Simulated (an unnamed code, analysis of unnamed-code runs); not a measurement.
# Preparing MgB2C2 (Pnnm) as a host crystal, part 3 of 3

Aim: the runs on the perfect crystal MgB2C2 (Pnnm) that a defect calculation needs first.

unnamed code; plane-wave PAW DFT, PBEsol; single point of the host's primitive cell on a dense mesh; PAW set soft_1 (the session's first sound run).

So far: Starting point; Primitive cell on a dense mesh; Self-consistent run; Defect free supercell relaxed from its symmetric sites.

**5. Defect free supercell relaxed from displaced atoms**

This step: plane-wave PAW DFT, PBEsol; relaxation of the defect-free supercell from random displacements, a test of the host's stability; PAW set soft_1 (unnamed code).

pristine.rattled/input.yaml

```yaml
crystal:
  lattice:
    - [4.6171364732, 7.1705446614, 0.0]
    - [-4.6171364732, 7.1705446614, 0.0]
    - [0.0, 0.0, 8.2977687449]
  atoms:
    - { symbol: Mg, position: [0.0, 0.5, 0.1666666667] }
    - { symbol: Mg, position: [0.5, 0.0, 0.1666666667] }
    - { symbol: Mg, position: [0.0, 0.0, 0.0] }
    - { symbol: Mg, position: [0.5, 0.5, 0.0] }
    - { symbol: B, position: [0.3068682055, 0.4227310259, 0.1666666667] }
    - { symbol: B, position: [0.8068682055, 0.9227310259, 0.1666666667] }
    - { symbol: B, position: [0.1931317945, 0.0772689741, 0.1666666667] }
    - { symbol: B, position: [0.6931317945, 0.5772689741, 0.1666666667] }
    - { symbol: B, position: [0.4227310259, 0.8068682055, 0.0] }
    - { symbol: B, position: [0.9227310259, 0.3068682055, 0.0] }
    - { symbol: B, position: [0.0772689741, 0.6931317945, 0.0] }
    - { symbol: B, position: [0.5772689741, 0.1931317945, 0.0] }
    - { symbol: C, position: [0.0025650007, 0.2182505928, 0.1666666667] }
    - { symbol: C, position: [0.5025650007, 0.7182505928, 0.1666666667] }
    - { symbol: C, position: [0.4974349993, 0.2817494072, 0.1666666667] }
    - { symbol: C, position: [0.9974349993, 0.7817494072, 0.1666666667] }
    - { symbol: C, position: [0.2182505928, 0.5025650007, 0.0] }
    - { symbol: C, position: [0.7182505928, 0.0025650007, 0.0] }
    - { symbol: C, position: [0.2817494072, 0.9974349993, 0.0] }
    - { symbol: C, position: [0.7817494072, 0.4974349993, 0.0] }
    - { symbol: Mg, position: [0.0, 0.5, 0.5] }
    - { symbol: Mg, position: [0.5, 0.0, 0.5] }
    - { symbol: Mg, position: [0.0, 0.0, 0.3333333333] }
    - { symbol: Mg, position: [0.5, 0.5, 0.3333333333] }
    - { symbol: B, position: [0.3068682055, 0.4227310259, 0.5] }
    - { symbol: B, position: [0.8068682055, 0.9227310259, 0.5] }
    - { symbol: B, position: [0.1931317945, 0.0772689741, 0.5] }
    - { symbol: B, position: [0.6931317945, 0.5772689741, 0.5] }
    - { symbol: B, position: [0.4227310259, 0.8068682055, 0.3333333333] }
    - { symbol: B, position: [0.9227310259, 0.3068682055, 0.3333333333] }
    - { symbol: B, position: [0.0772689741, 0.6931317945, 0.3333333333] }
    - { symbol: B, position: [0.5772689741, 0.1931317945, 0.3333333333] }
    - { symbol: C, position: [0.0025650007, 0.2182505928, 0.5] }
    - { symbol: C, position: [0.5025650007, 0.7182505928, 0.5] }
    - { symbol: C, position: [0.4974349993, 0.2817494072, 0.5] }
    - { symbol: C, position: [0.9974349993, 0.7817494072, 0.5] }
    - { symbol: C, position: [0.2182505928, 0.5025650007, 0.3333333333] }
    - { symbol: C, position: [0.7182505928, 0.0025650007, 0.3333333333] }
    - { symbol: C, position: [0.2817494072, 0.9974349993, 0.3333333333] }
    - { symbol: C, position: [0.7817494072, 0.4974349993, 0.3333333333] }
    - { symbol: Mg, position: [0.0, 0.5, 0.8333333333] }
    - { symbol: Mg, position: [0.5, 0.0, 0.8333333333] }
    - { symbol: Mg, position: [0.0, 0.0, 0.6666666667] }
    - { symbol: Mg, position: [0.5, 0.5, 0.6666666667] }
    - { symbol: B, position: [0.3068682055, 0.4227310259, 0.8333333333] }
    - { symbol: B, position: [0.8068682055, 0.9227310259, 0.8333333333] }
    - { symbol: B, position: [0.1931317945, 0.0772689741, 0.8333333333] }
    - { symbol: B, position: [0.6931317945, 0.5772689741, 0.8333333333] }
    - { symbol: B, position: [0.4227310259, 0.8068682055, 0.6666666667] }
    - { symbol: B, position: [0.9227310259, 0.3068682055, 0.6666666667] }
    - { symbol: B, position: [0.0772689741, 0.6931317945, 0.6666666667] }
    - { symbol: B, position: [0.5772689741, 0.1931317945, 0.6666666667] }
    - { symbol: C, position: [0.0025650007, 0.2182505928, 0.8333333333] }
    - { symbol: C, position: [0.5025650007, 0.7182505928, 0.8333333333] }
    - { symbol: C, position: [0.4974349993, 0.2817494072, 0.8333333333] }
    - { symbol: C, position: [0.9974349993, 0.7817494072, 0.8333333333] }
    - { symbol: C, position: [0.2182505928, 0.5025650007, 0.6666666667] }
    - { symbol: C, position: [0.7182505928, 0.0025650007, 0.6666666667] }
    - { symbol: C, position: [0.2817494072, 0.9974349993, 0.6666666667] }
    - { symbol: C, position: [0.7817494072, 0.4974349993, 0.6666666667] }
basis:
  ecutwfc: 420
  xc_grid: 2
hamiltonian:
  xc: pbesol
  pseudopotentials: { kind: paw, paw: { folder: soft_1 }, xc_functional: pbe }
kpoints:
  mp_grid: { grid: [1, 1, 1] }
scf:
  occupations: { method: fermi_dirac, width: 0.01 }
  max_iter: 80
output:
  forces: true
relax:
  f_tol: 0.01
  max_steps: 120
  random_displacement: { amplitude: 0.08, seed: 8529 }
checkpoint:
  write: "../pristine.rattled.run"
  compress: false
  write_wavefunctions: false
  write_every: 100000
```

Launch:

```sh
$ dft run input.yaml --threads 4 --pin off --max-ram 7536MiB --backend cpu --events-out ev --progress --plain --runs-dir out
```

Numbers of over 12 decimals in the logs are rounded to 6 here.

The log of the run:

```text
[...]
Crystal: 60 atoms, lattice volume = 549.435 Å³
Basis set: ecut = 420 eV, 10723 PW (Γ), exchange–correlation on 120×120×120 points (8 copies of the dense FFT grid, shifted against one another)
Bands: 204, of which v1, the nominal top of the filled ones, is band 144 counted from 1 (143 counted from 0)
Symmetry: 1 space group operations
k-points: 1
[...]
SCF iter   1: F=—  HF=-32561.790775 eV  |F-HF|=—  |Δ(HF+E_count)|=         —  Δρ=1.10e-1  dr2=8.24e1  ethr=3.10e-3  ⟨swp⟩=7.0  Hψ=941  notcnv=0  defer=4
[...]
SCF iter   9: F=-32533.182838 eV  HF=-32533.182838 eV  |F-HF|=2.23e-7  |Δ(HF+E_count)|=   1.23e-6  Δρ=8.36e-6  dr2=4.76e-7  ethr=8.68e-10  ⟨swp⟩=4.0  Hψ=564  notcnv=0
SCF 1 converged in 9 iterations: F = -32533.182838 eV  dr2 = 4.76e-7
[...]
relax step   1: F+E_penalty+E_count = -32533.18283761 eV  Δ(F+E_penalty+E_count) = +0.000e0 eV  max|allowed force component| = 5.843e0 eV/Å  Δτ_max = 0.0000 Å  (9 SCF iters, dr2 threshold 2.50e-6 eV, accepted)
[...]
relax step   2: F+E_penalty+E_count = -32537.14522321 eV  Δ(F+E_penalty+E_count) = -3.962e0 eV  max|allowed force component| = 2.848e0 eV/Å  Δτ_max = 0.1223 Å  (5 SCF iters, dr2 threshold 1.00e-4 eV, accepted)
relax step   3: F+E_penalty+E_count = -32538.34644090 eV  Δ(F+E_penalty+E_count) = -1.201e0 eV  max|allowed force component| = 8.634e-2 eV/Å  Δτ_max = 0.0869 Å  (5 SCF iters, dr2 threshold 1.00e-4 eV, accepted)
relax step   4: F+E_penalty+E_count = -32538.35387869 eV  Δ(F+E_penalty+E_count) = -7.438e-3 eV  max|allowed force component| = 1.076e-2 eV/Å  Δτ_max = 0.0191 Å  (5 SCF iters, dr2 threshold 4.66e-7 eV, accepted)
SCF iter   1: F=—  HF=-32538.354127 eV  |F-HF|=—  |Δ(HF+E_count)|=         —  Δρ=3.88e-4  dr2=4.95e-4  ethr=1.84e-6  ⟨swp⟩=2.0  Hψ=345  notcnv=0  defer=54
[...]
SCF iter   5: F=-32538.353981 eV  HF=-32538.353981 eV  |F-HF|=1.42e-9  |Δ(HF+E_count)|=   4.23e-8  Δρ=1.22e-6  dr2=9.15e-9  ethr=3.47e-11  ⟨swp⟩=4.0  Hψ=613  notcnv=0
SCF 5 converged in 5 iterations: F = -32538.353981 eV  dr2 = 9.15e-9
relax step   5: F+E_penalty+E_count = -32538.35398135 eV  Δ(F+E_penalty+E_count) = -1.027e-4 eV  max|allowed force component| = 2.961e-3 eV/Å  Δτ_max = 0.0024 Å  (5 SCF iters, accepted)
SCF converged after 5 iterations
Free energy (F): -32538.353981 eV
[...]
Internal energy: -32538.353981 eV  (E = F + TS)
E sigma→0 (E₀):  -32538.353981 eV
Fermi energy:    8.849450 eV
[...]
--- Forces (eV/Å), atoms counted from 1 ---
  atom   1  Mg     0.00011452     0.00006696    -0.00010553
  atom   2  Mg     0.00005895    -0.00009434    -0.00001413
  atom   3  Mg     0.00000763    -0.00000357     0.00011293
  atom   4  Mg     0.00005522    -0.00001970     0.00007195
  atom   5  B      0.00064065     0.00272846     0.00009013
  atom   6  B      0.00102284     0.00251416    -0.00006203
  atom   7  B     -0.00050327    -0.00259239     0.00012339
  atom   8  B     -0.00110162    -0.00241575    -0.00003985
  atom   9  B     -0.00078701     0.00271181    -0.00017368
  atom  10  B     -0.00071318     0.00261063    -0.00024869
  atom  11  B      0.00084966    -0.00295907     0.00025432
  atom  12  B      0.00055892    -0.00262898     0.00011438
  atom  13  C      0.00107779     0.00023167    -0.00028075
  atom  14  C      0.00126835     0.00006454     0.00002948
  atom  15  C     -0.00140784    -0.00018426    -0.00031227
  atom  16  C     -0.00138418    -0.00015761     0.00016688
  atom  17  C     -0.00125769     0.00031417    -0.00008189
  atom  18  C     -0.00126699     0.00006270    -0.00009445
  atom  19  C      0.00126839    -0.00024130    -0.00034267
  atom  20  C      0.00129941    -0.00005231     0.00033255
  atom  21  Mg     0.00004601     0.00009490    -0.00021665
  atom  22  Mg    -0.00005210    -0.00011370    -0.00019826
  atom  23  Mg     0.00000564    -0.00006170     0.00005948
  atom  24  Mg     0.00009112    -0.00006970     0.00019345
  atom  25  B      0.00080046     0.00290432    -0.00014492
  atom  26  B      0.00083606     0.00249900     0.00038137
  atom  27  B     -0.00067946    -0.00268515    -0.00030765
  atom  28  B     -0.00089485    -0.00255086     0.00022655
  atom  29  B     -0.00069415     0.00283690    -0.00010784
  atom  30  B     -0.00048779     0.00257950     0.00005398
  atom  31  B      0.00112428    -0.00270274    -0.00006338
  atom  32  B      0.00055015    -0.00260173     0.00008484
  atom  33  C      0.00124877     0.00021290     0.00002794
  atom  34  C      0.00121570     0.00030432     0.00002860
  atom  35  C     -0.00149575    -0.00020912     0.00019043
  atom  36  C     -0.00127674    -0.00009540    -0.00020631
  atom  37  C     -0.00154217    -0.00002109     0.00007082
  atom  38  C     -0.00126929    -0.00000087    -0.00027118
  atom  39  C      0.00125275    -0.00017674     0.00007991
  atom  40  C      0.00121432    -0.00020053    -0.00016388
[...]
atom  49  B     -0.00077489     0.00257329     0.00009423
  atom  50  B     -0.00064888     0.00269347     0.00009505
  atom  51  B      0.00091924    -0.00275486     0.00008657
  atom  52  B      0.00084042    -0.00272626    -0.00003692
  atom  53  C      0.00117050     0.00025805     0.00009805
  atom  54  C      0.00112714     0.00056413    -0.00021424
  atom  55  C     -0.00161204    -0.00014657     0.00011831
  atom  56  C     -0.00126908    -0.00018124    -0.00004174
  atom  57  C     -0.00136657     0.00031733    -0.00004292
  atom  58  C     -0.00100937    -0.00009303     0.00033189
  atom  59  C      0.00117624    -0.00019831     0.00019168
  atom  60  C      0.00097841     0.00006227    -0.00030917
  max |Σ_I F_I| component: 2.24e-6 eV/Å
--- Relaxed structure (5 steps of the walk, 5 accepted, 0 SCFs on fresh bases) ---
  F+E_penalty+E_count = -32538.35398135 eV   max|allowed force component| = 2.961e-3 eV/Å
  atoms:
    - { symbol: Mg, position: [2.2575011544789803e-5, 0.501087, 0.167332] }
    - { symbol: Mg, position: [0.500035, 0.001082, 0.167332] }
    - { symbol: Mg, position: [3.82201125829595e-5, 0.001079, 0.000661] }
    - { symbol: Mg, position: [0.500022, 0.501083, 0.000662] }
    - { symbol: B, position: [0.304234, 0.428247, 0.167328] }
    - { symbol: B, position: [0.804242, 0.928258, 0.167329] }
    - { symbol: B, position: [0.195828, 0.073914, 0.167332] }
    - { symbol: B, position: [0.695822, 0.573902, 0.167332] }
    - { symbol: B, position: [0.427202, 0.805287, 0.000668] }
    - { symbol: B, position: [0.927203, 0.305284, 0.000667] }
    - { symbol: B, position: [0.072862, 0.696875, 0.000660] }
    - { symbol: B, position: [0.572861, 0.196875, 0.000661] }
    - { symbol: C, position: [0.004378, 0.217030, 0.167334] }
    - { symbol: C, position: [0.504375, 0.717030, 0.167333] }
    - { symbol: C, position: [0.495686, 0.285129, 0.167329] }
    - { symbol: C, position: [0.995690, 0.785132, 0.167328] }
    - { symbol: C, position: [0.215977, 0.505422, 0.000662] }
    - { symbol: C, position: [0.715986, 0.005429, 0.000662] }
    - { symbol: C, position: [0.284085, 0.996739, 0.000667] }
    - { symbol: C, position: [0.784077, 0.496731, 0.000664] }
    - { symbol: Mg, position: [2.3933266702969025e-5, 0.501082, 0.500667] }
    - { symbol: Mg, position: [0.500039, 0.001078, 0.500667] }
    - { symbol: Mg, position: [4.167547705171044e-5, 0.001078, 0.333996] }
    - { symbol: Mg, position: [0.500019, 0.501086, 0.333994] }
    - { symbol: B, position: [0.304232, 0.428246, 0.500662] }
    - { symbol: B, position: [0.804243, 0.928258, 0.500660] }
    - { symbol: B, position: [0.195830, 0.073913, 0.500667] }
    - { symbol: B, position: [0.695821, 0.573902, 0.500665] }
    - { symbol: B, position: [0.427202, 0.805287, 0.334000] }
    - { symbol: B, position: [0.927202, 0.305286, 0.334000] }
    - { symbol: B, position: [0.072859, 0.696875, 0.333995] }
    - { symbol: B, position: [0.572862, 0.196876, 0.333995] }
    - { symbol: C, position: [0.004378, 0.217030, 0.500666] }
    - { symbol: C, position: [0.504373, 0.717028, 0.500666] }
    - { symbol: C, position: [0.495685, 0.285130, 0.500661] }
    - { symbol: C, position: [0.995689, 0.785131, 0.500662] }
    - { symbol: C, position: [0.215979, 0.505422, 0.333995] }
    - { symbol: C, position: [0.715988, 0.005430, 0.333996] }
    - { symbol: C, position: [0.284085, 0.996739, 0.333999] }
    - { symbol: C, position: [0.784077, 0.496731, 0.334000] }
    - { symbol: Mg, position: [2.530204542849912e-5, 0.501081, 0.833998] }
    - { symbol: Mg, position: [0.500036, 0.001079, 0.833999] }
    - { symbol: Mg, position: [4.385757209276e-5, 0.001075, 0.667328] }
    - { symbol: Mg, position: [0.500018, 0.501084, 0.667328] }
    - { symbol: B, position: [0.304233, 0.428249, 0.833994] }
    - { symbol: B, position: [0.804240, 0.928258, 0.833994] }
    - { symbol: B, position: [0.195830, 0.073912, 0.833998] }
    - { symbol: B, position: [0.695820, 0.573906, 0.833999] }
    - { symbol: B, position: [0.427203, 0.805286, 0.667332] }
    - { symbol: B, position: [0.927201, 0.305283, 0.667333] }
    - { symbol: B, position: [0.072859, 0.696874, 0.667328] }
    - { symbol: B, position: [0.572860, 0.196878, 0.667328] }
    - { symbol: C, position: [0.004378, 0.217028, 0.833999] }
    - { symbol: C, position: [0.504371, 0.717027, 0.834000] }
    - { symbol: C, position: [0.495685, 0.285129, 0.833995] }
    - { symbol: C, position: [0.995689, 0.785132, 0.833995] }
    - { symbol: C, position: [0.215976, 0.505420, 0.667328] }
    - { symbol: C, position: [0.715986, 0.005432, 0.667327] }
    - { symbol: C, position: [0.284087, 0.996738, 0.667332] }
    - { symbol: C, position: [0.784076, 0.496729, 0.667334] }
```

Elapsed: 11 s, on 4 threads of Arm Neoverse V1, shared host; peak memory 0.67 GiB; 39 s of CPU time.

The steps of the relaxation:

| step | energy less that of the first step (eV) | largest force component (eV/Å) |
| --- | --- | --- |
| 1 | 0.0000 | 5.8433 |
| 2 | -3.9624 | 2.8479 |
| 3 | -5.1636 | 0.0863 |
| 4 | -5.1710 | 0.0108 |
| 5 | -5.1711 | 0.0030 |

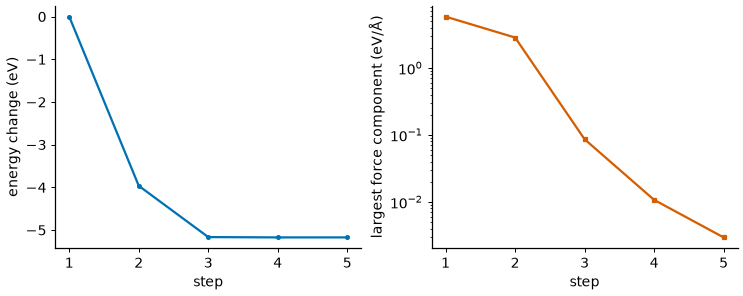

Energy and largest force along the relaxation.

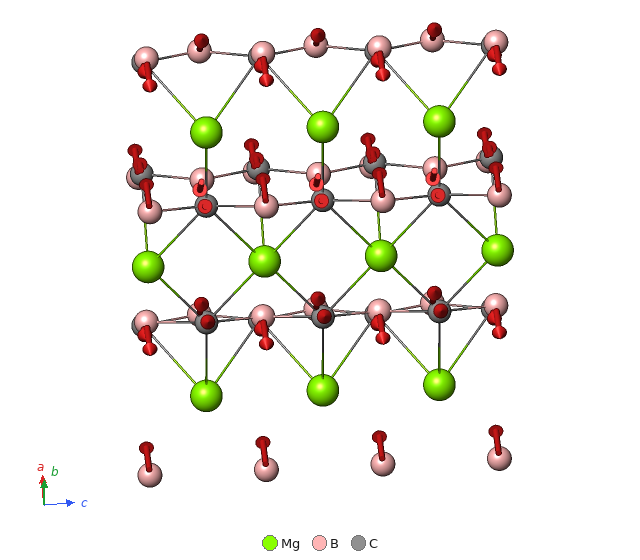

Displacements in the relaxation from the typed sites, exaggerated, the mean shift taken out; the longest in the cell stands for 0.04 Å. Drawn is a slice 4 Å thick, seen at a slant to the bc plane, with neighbouring cells across it. Bonds to atoms that aren't drawn are left out.

The atoms that moved most (Å, from the sites as typed, ahead of the random displacement, the mean shift of all atoms taken out):

| atom | dx | dy | dz | length |
| --- | --- | --- | --- | --- |
| B8 | 0.033 | -0.013 | 0.000 | 0.035 |
| B28 | 0.033 | -0.013 | 0.000 | 0.035 |
| B26 | -0.033 | 0.013 | 0.000 | 0.035 |
| B46 | -0.033 | 0.013 | 0.000 | 0.035 |
| B6 | -0.033 | 0.013 | 0.000 | 0.035 |
| B48 | 0.033 | -0.013 | 0.000 | 0.035 |
| B10 | 0.033 | 0.013 | 0.000 | 0.035 |
| B31 | -0.033 | -0.013 | 0.000 | 0.035 |

The relaxation ends 86 meV an atom lower than the displaced start, with a largest force component of 0.0030 eV/Å.

**6. What came out**

```yaml
supercell_relaxed_in_its_symmetry_less_the_displaced_and_relaxed_one: 0.000 eV
energy_an_atom_at_the_zone_centre_alone_less_that_on_the_dense_mesh: -0.011 eV
```

What this shows: Step 4: First to last step the energy falls by 0.084 eV; the largest move, 0.036 Å, is that of B6 and 23 other atoms alike. Step 5: The energy fell by 5.171 eV from the randomly displaced start; against the sites as typed, B8 ends farthest off, by 0.04 Å, once the mean shift is taken out. The displaced cell ends within 0.01 eV of the symmetric one relaxed in its symmetry, so no lower structure shows in this supercell. All at zero temperature.

[Logs are printed without paths, hosts, clocks, repeated set-up lines and the standing remarks that a program may print on its own settings, such as how far it seeks lower states.]

[Hosts, paths, dates, database ids (printed as entryN), source tags and the programs' standing remarks are cut or masked in the printed files.]

[Runs of the host that timed out are not shown.]

[For some hosts the program warned that the k-mesh of the response run may be too coarse for force constants and the static dielectric constant; such warnings are not always shown.]

[The program warned that the k-mesh of a response run behind this text may be too coarse: force constants, and the static dielectric constant and all else formed from them, are not shown converged.]
